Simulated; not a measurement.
# Be_K (+1) in a 64-atom cell of KBr (Fm-3m), part 2 of 2

One charge state (+1) of a substitutional impurity in KBr (Fm-3m), run in a cell of 64 host atoms with 1 K taken out and 1 Be put in.

Plane-wave PAW DFT, PBE; relaxation and single points of a defect supercell at fixed charge in a uniform background.

So far: The starting structure; Relaxing the atoms, PBE.

## Step 3: Single point on the relaxed structure

Level of this step: plane-wave PAW DFT, PBE; single point of a charged defect supercell on the structure relaxed with PBE; PAW set soft_1.

This run also reports how far each state near the gap is spread.

qp1.point/input.yaml reads:

```yaml
crystal:
  checkpoint: "../qp1.relax_smeared.run"
  host: checkpoint
total_charge: 1
basis:
  ecutwfc: 420
  xc_grid: 2
hamiltonian:
  xc: pbe
  pseudopotentials: { kind: paw, paw: { folder: soft_1 } }
kpoints:
  mp_grid: { grid: [1, 1, 1] }
scf:
  occupations: { method: fermi_dirac, width: 0.01 }
  max_iter: 60
output:
  forces: true
  eigenvalues: true
  charged_corrections:
    epsilon: 2.5
    static_epsilon: 5.66
    defect_position: [0.5, 0.5, 0.5]
  eigenstates: { localisation: true }
  populations: true
  band_densities: [{ bands: [v1, v1] }, { bands: [c1, c1] }]
  write_density: true
  write_potential: true
  volumetric_format: npy
checkpoint:
  read: "../qp1.relax_smeared.run"
  write: "../qp1.point.run"
  compress: false
  write_wavefunctions: false
  write_every: 100000
```

The run is started by

```bash
$ dft run input.yaml --threads 4 --pin off --max-ram 7536MiB --backend cpu --events-out ev --progress --plain --runs-dir out
```

Numbers of over 12 decimals in the logs are rounded to 6 here.

The program printed:

```text
[...]
Warning: the atoms were moved onto the symmetric positions of the space group found under crystal.symmetry.tolerance 1.0e-5 (fractional; [...]
Warning: checkpoint.read: the run can stay near the saved state's solution: 47 site(s) moved relative to the saved geometry (max |Δs| = 4.483e-6 fractional); [...]
crystal.checkpoint: the structure is that of <dir>, a `relax` run, at its step 15: its result, under pbe at a charge of 1 e; 64 atoms read, 0 with a starting moment; crystal.structure_sha256 for this input is
[...]
Crystal: 64 atoms, lattice volume = 2407.021 Å³
Basis set: ecut = 420 eV, 47089 PW (Γ), exchange–correlation on 180×180×180 points (8 copies of the dense FFT grid, shifted against one another)
Bands: 316, of which v1, the nominal top of the filled ones, is band 252 counted from 1 (251 counted from 0)
Symmetry: 2 space group operations
[...]
k-points: 1
[...]
iter 1 solved again at ethr=1.53e-8 eV; its pass at ethr=3.10e-3 eV (dr2=7.72e-5 eV) is discarded
[...]
SCF iter   3: F=-136939.559647 eV  HF=-136939.559647 eV  |F-HF|=1.12e-7  |Δ(HF+E_count)|=   1.35e-7  Δρ=1.60e-6  dr2=4.36e-8  ethr=1.98e-11  ⟨swp⟩=28.0  Hψ=2464  notcnv=0
SCF 1 converged in 3 iterations: F = -136939.559647 eV  dr2 = 4.36e-8
[...]
SCF converged after 3 iterations
Free energy (F): -136939.559647 eV
[...]
Internal energy: -136939.559647 eV  (E = F + TS)
E sigma→0 (E₀):  -136939.559647 eV
Fermi energy:    2.930388 eV
[...]
--- Forces (eV/Å), atoms counted from 1 ---
  atom   1  K     -0.00026011    -0.00000516     0.00026011
  atom   2  K      0.00029432    -0.00052868    -0.00007768
  [... 16 atoms left out ...]
  atom  19  K      0.00073122     0.00000356     0.00069439
  [... 11 atoms left out ...]
  atom  31  Br     0.00003964     0.00017912    -0.00061724
  [... 14 atoms left out ...]
  atom  46  Br    -0.00226184    -0.00090389     0.00226184
  [... 4 atoms left out ...]
  atom  51  K      0.00030576    -0.00006421    -0.00030576
  [... 1 atom left out ...]
  atom  53  Br     0.00059437     0.00003856    -0.00050890
  [... 3 atoms left out ...]
  atom  57  Be     0.00161906    -0.00030708    -0.00161906
  [... 1 atom left out ...]
  atom  59  K     -0.00069439     0.00000356    -0.00073122
  [... 1 atom left out ...]
  atom  61  Br     0.00061724     0.00017912    -0.00003964
  atom  62  Br    -0.00228720     0.00069842     0.00228720
  atom  63  Br     0.00050890     0.00003856    -0.00059437
  [... 1 atom left out ...]
  max |Σ_I F_I| component: 4.71e-6 eV/Å
--- Charged-cell corrections in eV (Makov–Payne, q = +1.000 e, ε = 2.500 of the electrons, 5.660 with the ions) ---
[...]
E_corr1          = +0.609715  (monopole, q²α_M/2εL)
  F Makov-Payne    = n/a  (the rows are of the electrons' constant alone; dft place-levels tells what screens the charge)
[...]
--- Band table (eV) ---
[...]
--- Löwdin populations: 64 sites ---
  site symbol       q [e]
     0      K      8.2597
     1      K      8.2595
  [... 16 atoms left out ...]
    18      K      8.2587
  [... 11 atoms left out ...]
    30     Br      7.6038
  [... 14 atoms left out ...]
    45     Br      7.5976
  [... 4 atoms left out ...]
    50      K      8.2577
  [... 1 atom left out ...]
    52     Br      7.6903
  [... 3 atoms left out ...]
    56     Be      0.5996
  [... 1 atom left out ...]
    58      K      8.2587
  [... 1 atom left out ...]
    60     Br      7.6038
    61     Br      7.5976
    62     Br      7.6903
  [... 1 atom left out ...]
  spilling = 0.003692 (of n_electrons = 504.000000)
--- Band densities, each state counted as filled ---
  window                                       electrons  max residual (eV)  cut levels
  bands: [v1, v1]                               2.000000             1.0e-9           0
  bands: [c1, c1]                               2.000000             5.4e-5           0
```

Wall time 23 s (4 threads of Arm Neoverse V2, shared host); peak memory 2.3 GiB; 85 s of CPU time.

The column dr2 measures how far the density is from self-consistency, as an energy; F and HF (Harris–Foulkes) agree once it is small.

From eigenstates.tsv, first k-point; energies on the run's zero. The participation number counts the atoms that a state is spread over, of 64; bands count from 0.

| spin | band | energy (eV) | occupation | participation | largest share on | share |
| --- | --- | --- | --- | --- | --- | --- |
| both | 246 | 0.742 | 2.00 | 4.6 | Br53 | 0.32 |
| both | 247 | 0.774 | 2.00 | 8.3 | Br53 | 0.23 |
| both | 248 | 0.801 | 2.00 | 13.0 | Br53 | 0.17 |
| both | 249 | 0.804 | 2.00 | 8.6 | Br53 | 0.21 |
| both | 250 | 0.938 | 2.00 | 4.1 | Br53 | 0.34 |
| both | 251 | 0.960 | 2.00 | 3.6 | Br53 | 0.37 |
| both | 252 | 4.900 | 0.00 | 43.8 | K41 | 0.09 |
| both | 253 | 5.859 | 0.00 | 19.0 | K41 | 0.19 |
| both | 254 | 6.196 | 0.00 | 21.5 | K41 | 0.13 |
| both | 255 | 6.364 | 0.00 | 30.9 | Be57 | 0.08 |
| both | 256 | 6.370 | 0.00 | 34.7 | K25 | 0.07 |

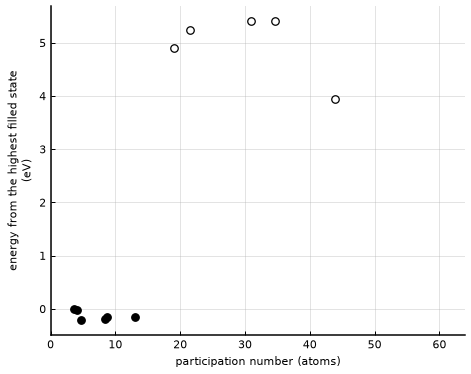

States next to the filling edge at the first k-point: energy against spread. Filled marks are occupied, open marks empty.

Under PBE at the zone centre alone, the highest filled state is spread over 4 of 64 atoms, and the lowest empty one, 3.94 eV above it, is spread over 44 of 64 atoms.

Löwdin populations of the atoms near the centre, and their excess over far atoms of the same element, which can also hold differences between inequivalent host sites (the log counts sites from 0):

| atom | distance from the centre (Å) | electrons | excess |
| --- | --- | --- | --- |
| Be57 | 1.07 | 0.600 | - |
| Br46 | 1.96 | 7.598 | -0.084 |
| Br62 | 1.96 | 7.598 | -0.084 |
| Br61 | 2.99 | 7.604 | -0.078 |
| Br31 | 2.99 | 7.604 | -0.078 |
| Br63 | 3.65 | 7.690 | 0.008 |
| Br53 | 3.66 | 7.690 | 0.008 |
| K59 | 4.64 | 8.259 | -0.001 |

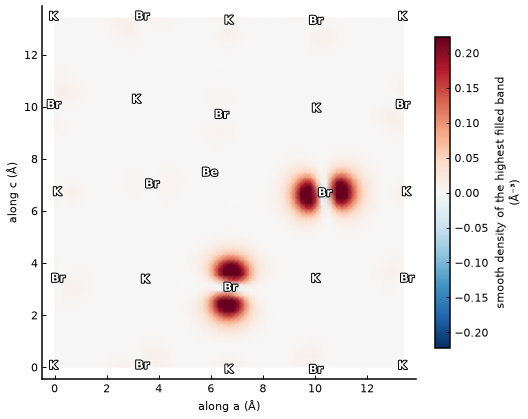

Smooth density of the highest filled band in the ac plane at fractional y = 0.500, through the centre, with atoms of K and Br and Be within 0.45 Å of it.

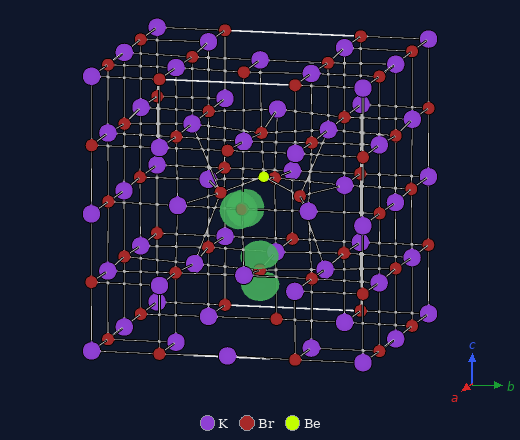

Surface of smooth density of the highest filled band = 0.045 Å⁻³, which holds about 50 % of the integral of its size.

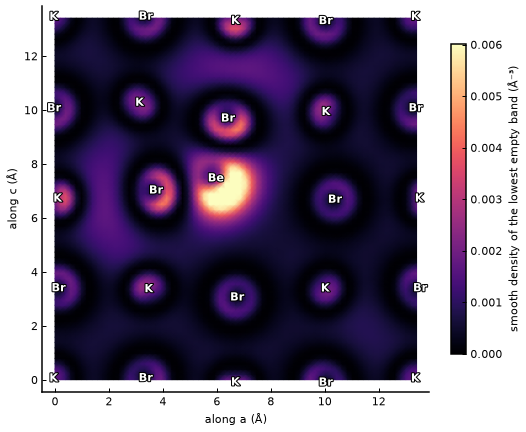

Smooth density of the lowest empty band in the ac plane at fractional y = 0.500, through the centre, with atoms of K and Br and Be within 0.45 Å of it.

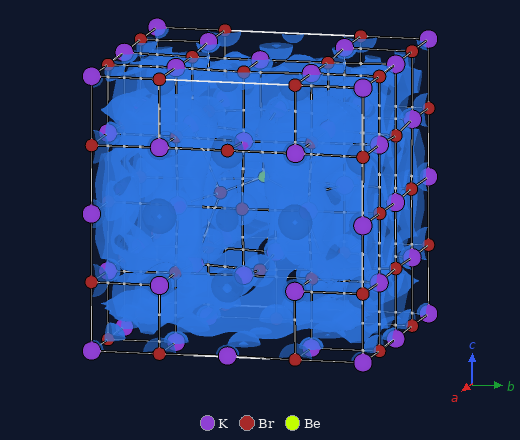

Surface of smooth density of the lowest empty band = 7.4e-4 Å⁻³, which holds about 70 % of the integral of its size.

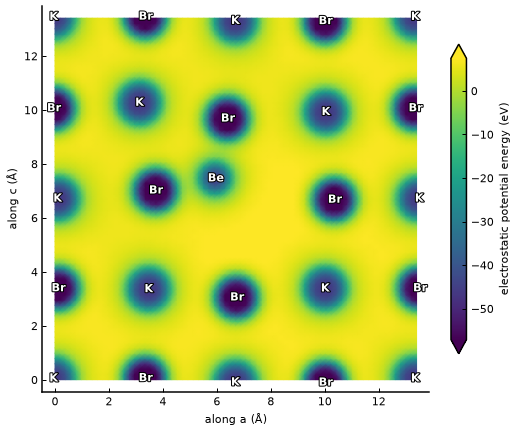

Electrostatic potential energy in the ac plane at fractional y = 0.500, through the centre, with atoms of K and Br and Be within 0.45 Å of it. With pseudopotentials it is smooth inside the atoms' cores, unlike the true potential.

From the caveats of place-levels on the PBE run of this state at the zone centre alone, each cut to its opening words:

- charge +1: it parts from the run at its places by a charge that spreads by about 4.3 Å along one vector (2.3 Å or more is wide), by its potential at epsilon 2.5, taken [...]
- charge +1: its only k-point is the zone centre, where a defect's energies can be off by tenths of an eV or more

## Step 4: Results

| Quantity | Value |
| --- | --- |
| charge | +1 |
| total moment | none, the run has no spin polarisation |
| energy gained in the first finished relaxation of this state as set up | 4.44 eV, from the randomly displaced start |
| largest displacement from the ideal sites | 1.39 Å |
| neighbours of Be57 | Br 2.22, Br 2.22, Br 2.26, Br 2.26, K 3.96, K 4.30, K 4.30, K 4.30, K 4.30 Å |
| move of Be57 off its site | 1.08 Å |
| highest filled state at the first k-point | spread over 4 of 64 atoms |
| lowest empty state at the first k-point | 3.94 eV above it, spread over 44 of 64 atoms |

At charge +1 the cell relaxes by 4.44 eV from its start (a figure that depends in part on that start) in its first finished relaxation; after the last one (PBE) atoms stand up to 1.39 Å from the ideal sites; at the first k-point the highest filled state is spread over 4 of 64 atoms and the lowest empty one lies 3.94 eV above it. place-levels (PBE) holds charge +1 at 0 μB. The energy fell by 4.443 eV from the randomly displaced start; against the sites as typed, Br46 ends farthest off, by 1.39 Å, once the mean shift is taken out. Be57 ends 1.07 Å from where it was put, so the defect's name tells the start alone. Against a neutral run at the same places, place-levels reads the difference in charge as wide (4.32 Å where it is widest against the cell, wide from 2.32 Å); the carrier so read can be that of either run. Limits: sampling at the zone centre alone can move energies of charged and open-shell states by tenths of an eV or more in cells of this size; PBE makes the gap too small and tends to spread out bound carriers.

[Logs are printed without paths, hosts, clocks, repeated set-up lines and the standing remarks that a program may print on its own settings, such as how far it seeks lower states.]

[Hosts, paths, dates, database ids (printed as entryN), source tags and the programs' standing remarks are cut or masked in the printed files.]

[A defect's name tells the site on which it was built; relaxed atoms can leave that site.]

[For some hosts the program warned that the k-mesh of the response run may be too coarse for force constants and the static dielectric constant; such warnings are not shown here.]
